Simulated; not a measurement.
**Band-structure calculation, with input and output: CaPtS₂**

The run: band-structure calculation of CaPtS₂ (4 atoms in the cell). Method and program: DFT PBE, scalar-relativistic, plane waves, PAW, no spin polarisation.

The structure was made by a generator, so it may or may not be a known phase. Figures and captions count atoms from 1; the log counts them from 0 in places.

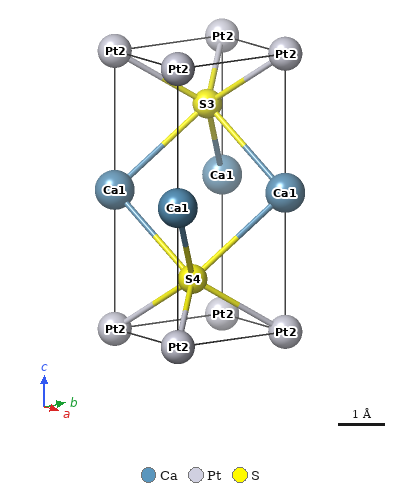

The input geometry (ball-and-stick view of the cell of the calculation, seen slightly off an axis; atoms are numbered from 1 in the order of the input). An atom can appear more than once, as a periodic image.

Input file
```yaml
crystal:
  lattice:
    - [3.8201573406, 0.0, 0.0]
    - [-1.9100786703, 3.3083533034, 0.0]
    - [0.0, 0.0, 6.1983773197]
  atoms:
    - { symbol: Ca, position: [0.0, 0.0, 0.5] }
    - { symbol: Pt, position: [0.0, 0.0, 0.0] }
    - { symbol: S, position: [0.3333333333, 0.6666666667, 0.7952623445] }
    - { symbol: S, position: [0.6666666667, 0.3333333333, 0.2047376555] }
basis:
  ecutwfc: 420
kpoints:
  mp_grid: { grid: [12, 12, 8] }
  band_path:
    path:
      - [[0.0, 0.0, 0.0], [0.5, 0.0, 0.0], [0.33333333, 0.33333333, 0.0], [0.0, 0.0, 0.0], [0.0, 0.0, 0.5], [0.5, 0.0, 0.5], [0.33333333, 0.33333333, 0.5], [0.0, 0.0, 0.5]]
      - [[0.5, 0.0, 0.5], [0.5, 0.0, 0.0]]
      - [[0.33333333, 0.33333333, 0.5], [0.33333333, 0.33333333, 0.0]]
    npoints: 14
hamiltonian:
  xc: pbe
scf:
  occupations: { method: gaussian, width: 0.1 }
  n_extra_bands: 10
output:
  forces: true
  stress: true
  eigenvalues: true
  populations: true
  dos: { projected: true, de: 0.02, nscf_kmesh: { grid: [15, 15, 10] } }
  bader: true
  write_density: true
  write_potential: true
  elf: true
  volumetric_format: npy
```

Run on 1 thread of Intel Xeon @ 2.50GHz (Skylake/Cascade Lake), 189 GiB of memory available, shared host.

Launched with:
```bash
dft run input.yaml --threads 1 --pin off --max-ram 2560MiB --backend cpu --events-out ev --progress --plain --runs-dir out
```

Output
```
scf.n_extra_bands = 10 over 20 filled bands (N_el = 40.0): the run solves 30 bands
Engine: dft, x86_64-unknown-linux-gnu
Pseudopotentials: kind: paw
Pseudopotential: Ca, paw, valence charge 10, recommended cutoff 420 eV (normal), Ca.paw
Pseudopotential: Pt, paw, valence charge 18, recommended cutoff 420 eV (normal), Pt.paw
Pseudopotential: S, paw, valence charge 6, recommended cutoff 420 eV (normal), S.paw
Functional definition: PBE
  parameter kappa = 0.804
  parameter beta = 0.06672455060314922
  exchange = pbe_x(kappa = kappa, mu = beta*pi^2/3)
  correlation = pbe_c(beta = beta)
Crystal: 4 atoms, lattice volume = 78.338 Å³
Basis set: ecut = 420 eV, 1521 PW (Γ), exchange–correlation on 54×54×90 points (8 copies of the dense FFT grid, shifted against one another)
Bands: 30, of which v1, the nominal top of the filled ones, is band 20 counted from 1 (19 counted from 0)
Symmetry: 12 space group operations
Space group: P-3m1 (ITA 164), of the structure as read, at distance tolerance 4.3e-5 Å
k-points: 131 of 1152
Non-local potential: Ca, projectors of the file, l = 0: 3, l = 1: 2, l = 2: 2
Non-local potential: Pt, projectors of the file, l = 0: 3, l = 1: 2, l = 2: 2, l = 3: 1
Non-local potential: S, projectors of the file, l = 0: 2, l = 1: 2, l = 2: 2
PAW form: soft (Blöchl's): semilocal exchange-correlation on the pseudo side does not see the compensation charge
PAW one-centre angular grid: Ca, 110 points (default); XC on 64 Gauss nodes
PAW one-centre angular grid: Pt, 590 points (default); XC on 64 Gauss nodes
PAW one-centre angular grid: S, 110 points (default); XC on 64 Gauss nodes
Initial density: superposition of atomic densities (neutral atoms: chi_scale 0, normalization atom), corrected by the library's trained network
Initial wavefunctions: pseudopotential atomic-orbital guess
Functional: x = pbe(κ = 0.804, μ = 0.2195149727645171), c = pbe(β = 0.06672455060314922)
SCF iter   1: F=—  HF=-16147.334493 eV  |F-HF|=—  |Δ(HF+E_count)|=         —  Δρ=8.25e-3  dr2=5.25e-2  ethr=1.77e-3  ⟨swp⟩=6.9  Hψ=19605  notcnv=0  defer=82
preconditioner: auto → Kerker (q_TF=auto, 2.439 Å⁻¹)  [metal: Δε(μ)=0.013 eV  Ē_g=13.007 eV  σ=0.100 eV  W_gap=0.07  n_scr=22 (ndim 8)  ℏωp=23.0 eV  f_vac=0.000  D(μ)=3.88/eV (n_scr^D=34)]
SCF iter   2: F=—  HF=-16147.325131 eV  |F-HF|=—  |Δ(HF+E_count)|=   9.36e-3  Δρ=3.46e-3  dr2=9.43e-3  ethr=1.31e-4  ⟨swp⟩=1.5  Hψ=5233  notcnv=0  defer=131
SCF iter   3: F=—  HF=-16147.323978 eV  |F-HF|=—  |Δ(HF+E_count)|=   1.15e-3  Δρ=1.28e-3  dr2=1.57e-3  ethr=2.36e-5  ⟨swp⟩=1.1  Hψ=3827  notcnv=0  defer=131
SCF iter   4: F=—  HF=-16147.323922 eV  |F-HF|=—  |Δ(HF+E_count)|=   5.60e-5  Δρ=2.83e-4  dr2=1.77e-4  ethr=3.91e-6  ⟨swp⟩=2.2  Hψ=5144  notcnv=0  defer=131
SCF iter   5: F=—  HF=-16147.323937 eV  |F-HF|=—  |Δ(HF+E_count)|=   1.52e-5  Δρ=1.07e-4  dr2=1.53e-5  ethr=4.43e-7  ⟨swp⟩=2.1  Hψ=4454  notcnv=0  defer=131
SCF iter   6: F=—  HF=-16147.323890 eV  |F-HF|=—  |Δ(HF+E_count)|=   4.63e-5  Δρ=2.64e-5  dr2=1.10e-6  ethr=3.84e-8  ⟨swp⟩=2.1  Hψ=4645  notcnv=0  defer=131
SCF iter   7: F=—  HF=-16147.323891 eV  |F-HF|=—  |Δ(HF+E_count)|=   1.67e-8  Δρ=8.15e-6  dr2=1.41e-7  ethr=2.76e-9  ⟨swp⟩=2.4  Hψ=5173  notcnv=0  defer=131
SCF iter   8: F=-16147.323891 eV  HF=-16147.323891 eV  |F-HF|=3.09e-9  |Δ(HF+E_count)|=   8.48e-9  Δρ=1.89e-6  dr2=2.52e-9  ethr=2.50e-10  ⟨swp⟩=11.9  Hψ=22818  notcnv=0
SCF 1 converged in 8 iterations: F = -16147.323891 eV  dr2 = 2.52e-9
  greatest PAW one-centre occupation: 1.000 electrons in one spin orbital (limit 2), on the Pt atom at site 1 (counted from 0), in its partial waves of l = 0
NSCF: frozen V_eff on 129 k-points
NSCF: frozen V_eff on 238 k-points
SCF converged after 8 iterations
Free energy (F): -16147.323891 eV
Harris-Foulkes:  -16147.323891 eV  (|F-HF|=3.09e-9)
Internal energy: -16147.304271 eV  (E = F + TS)
E sigma→0 (E₀):  -16147.314081 eV
Entropy (-TS):   -0.019620 eV (-4.905 meV/atom)
Fermi energy:    11.091914 eV
--- Per-component energies (eV) ---
  E_band       = -414.264272
  E_kinetic    = 1131.007265
  E_local      = -3568.140227  (includes V_loc(G=0)·N_el)
  E_nonlocal   = 321.412068
  E_hartree    = 1357.247319
  E_xc         = -593.823912
  E_vxc        = -649.799002  (∫ρ·V_xc dr)
  E_paw        = -11513.249759  (= ΣΔE_a)
  E_vpaw       = -363.238310  (= ΣTr[D̂ρ^β])
  E_aug_tail   = 0.000203  (compensation charges beyond the density's cutoff)
  E_ewald      = -3281.757227
  E_smearing   = -0.019620  (= −TS)
  E_closure    = -0.000000  (closes the sum)
  Σ components = -16147.323891   (vs F -16147.323891, Δ=0.00e0)
--- Forces (eV/Å), atoms counted from 1 ---
  atom   1  Ca     0.00000000     0.00000000     0.00000000
  atom   2  Pt     0.00000000     0.00000000     0.00000000
  atom   3  S      0.00000000    -0.00000000     0.00036564
  atom   4  S      0.00000000     0.00000000    -0.00036564
  max |Σ_I F_I| component: 0.00e0 eV/Å
--- Stress (GPa, compression-positive) ---
       -0.000448       0.000000       0.000000
       -0.000000      -0.000448       0.000000
        0.000000       0.000000       0.000939
  P = ⅓ Tr σ = 0.0000 GPa (0.000 kbar)
--- Band table (eV; the first three rows and the last of 131) ---
  k-point 0: bands = ["-87.5642", "-41.8145", "-41.8145", "-41.8075", "-29.8494", "-10.9414", "-10.8436", "-10.8436", "-3.5872", "-1.9241", "4.5004", "5.2796", "5.2796", "7.7728", "7.7728", "7.9849", "8.8535", "8.8535", "9.0607", "11.1777", "11.1777", "12.7692", "14.2819", "14.8197", "14.8323", "14.8323", "15.7003", "15.7003", "17.3671", "17.3671"]
  k-point 1: bands = ["-87.5642", "-41.8145", "-41.8145", "-41.8075", "-29.8493", "-10.9432", "-10.8436", "-10.8436", "-3.5579", "-1.9704", "4.5963", "5.2899", "5.2899", "7.7782", "7.7782", "7.9798", "8.7806", "8.7806", "8.8996", "11.2915", "11.2915", "12.9805", "13.9873", "14.7026", "14.7026", "15.0914", "15.6606", "15.6606", "17.5717", "17.5717"]
  k-point 2: bands = ["-87.5642", "-41.8145", "-41.8145", "-41.8075", "-29.8492", "-10.9477", "-10.8437", "-10.8437", "-3.4804", "-2.0879", "4.8537", "5.3155", "5.3155", "7.7918", "7.7918", "7.8532", "8.6210", "8.6210", "8.6556", "11.5612", "11.5612", "13.1885", "13.8857", "14.4227", "14.4227", "15.4147", "15.5630", "15.5630", "18.0608", "18.0608"]
  k-point 130: bands = ["-87.5641", "-41.8198", "-41.8198", "-41.8065", "-29.8327", "-10.9675", "-10.9675", "-10.8907", "-2.2251", "-2.2251", "4.9243", "5.2950", "5.2950", "6.4653", "6.4653", "6.8627", "7.9679", "8.9257", "8.9257", "10.9129", "10.9129", "14.1382", "14.1382", "14.9051", "15.3000", "16.6266", "16.6266", "17.6174", "17.6174", "17.6303"]
--- Löwdin populations: 4 sites ---
  site symbol       q [e]
     0     Ca      8.4716
     1     Pt     17.6067
     2      S      6.6628
     3      S      6.6628
  spilling = 0.014904 (of n_electrons = 40.000000)
--- Bader charges: 4 sites ---
  site symbol  charge [e]  shift [e]
     0     Ca      1.3788     0.0002
     1     Pt      0.2223     0.0032
     2      S     -0.8005     0.0015
     3      S     -0.8005     0.0015
  estimated error of the sums over rays = 6.1e-4 e
```

File bader_charges.tsv
```
# site	symbol	x_ang	y_ang	z_ang	partial_charge_e	electrons	volume_ang3	relative_density_drop	shared_charge_e	partial_wave_shift_e
# quadrature_error_electrons = 6.1e-4
0	Ca	0.0000	0.0000	3.0992	1.37875	18.62125	13.64	-	1.37875	0.00024
1	Pt	0.0000	0.0000	0.0000	0.22230	77.77770	18.23	-	0.22230	0.00323
2	S	0.0000	2.2056	4.9293	-0.80051	16.80051	23.24	-	-0.80051	0.00150
3	S	1.9101	1.1028	1.2690	-0.80054	16.80054	23.24	-	-0.80054	0.00150
```

File populations.tsv
```
# site	symbol	l	j	q
# orbitals = lowdin
# n_electrons = 40.000000
# spilling = 0.014904
0	Ca	0_3S	-	1.991191
0	Ca	0_4S	-	0.487558
0	Ca	1_3P	-	5.992869
1	Pt	0_5S	-	1.986104
1	Pt	0_6S	-	0.741202
1	Pt	1_5P	-	5.997545
1	Pt	2_5D	-	8.881804
2	S	0_3S	-	1.842312
2	S	1_3P	-	4.820462
3	S	0_3S	-	1.842312
3	S	1_3P	-	4.820462
```

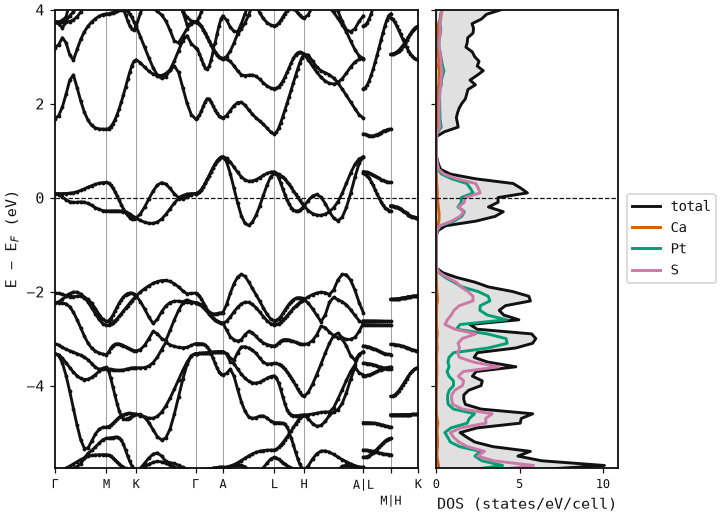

Band structure along Γ–M–K–Γ–A–L–H–A|L–M|H–K and density of states (projected on Löwdin-orthogonalised atomic shells), with energies from the Fermi level. Bands cross the Fermi level: a metal at this level of theory.

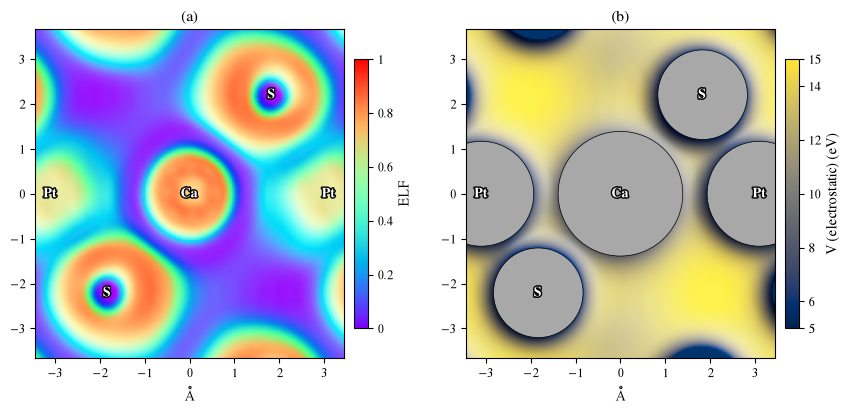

(a) ELF; (b) electrostatic potential (local pseudopotential plus Hartree) felt by an electron on the (110) plane of the conventional cell. Grey discs, where drawn, cover atomic cores. The section cuts through Ca, Pt and S sites. Pt–S (2.54 Å): the ELF peaks at about 0.85 in the valence shell of S, 0.8 Å from its nucleus, and drops to about 0.25 between the two atoms. Ca–S (2.87 Å): the ELF is about 0.25 at the midpoint (no shared pair; the contact is polar). The strong features right at Ca and Pt lie inside the PAW spheres (semicore, d or f shells) and say nothing about bonding. Outside the cores the potential energy rises away from the atoms and is highest about 2.2 Å from the nearest atoms; outside the discs it spans about 9 eV, and its zero is arbitrary. Core electrons are frozen (PAW), so the fields are smoothed inside the atomic spheres.

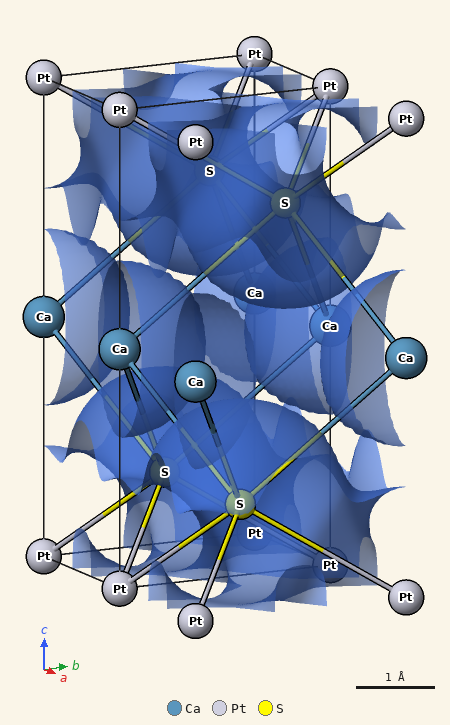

Isosurface of the valence electron density at 0.2 e/Å³ (blue), seen slightly off an axis. Sticks mark near contacts. The outline is the cell set on symmetry axes. At this value the density is joined into sheets; it holds about 90 % of the electrons treated as valence (semicore included). It is pinched off along the Ca–S (2.87 Å) contacts. On the grid the lowest density along these lines, outside the cores, is 0.48 e/Å³ (Pt–S, 2.54 Å) and 0.16 e/Å³ (Ca–S, 2.87 Å).

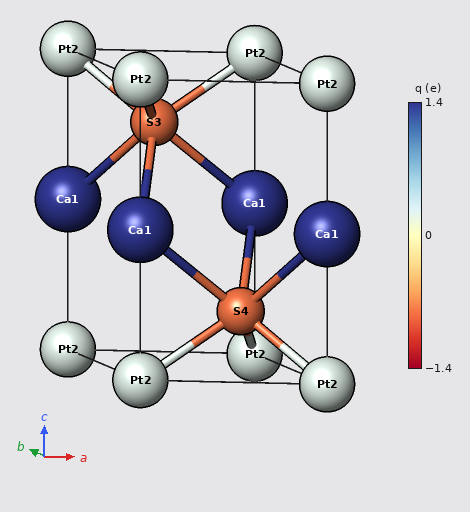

Bader charges, as the colour of each atom (ball-and-stick view of the cell of the calculation, seen slightly off an axis; atoms are numbered from 1 in the order of the input). By element: Ca +1.38, Pt +0.22 and S −0.80 e.

Results in brief

```csv
quantity,value
outcome,converged
space group (tolerance 0.01 Å),P-3m1 (164)
electrons treated,40
free energy,−16147.3239 eV
Fermi energy,11.092 eV
gap on the k-point mesh,none (metallic)
pressure,0.00 GPa
largest force (length of the vector),under 0.001 eV/Å
wall time,2.6 min
peak memory,0.63 GiB
```

Spin–orbit coupling is left out, which matters for Pt.
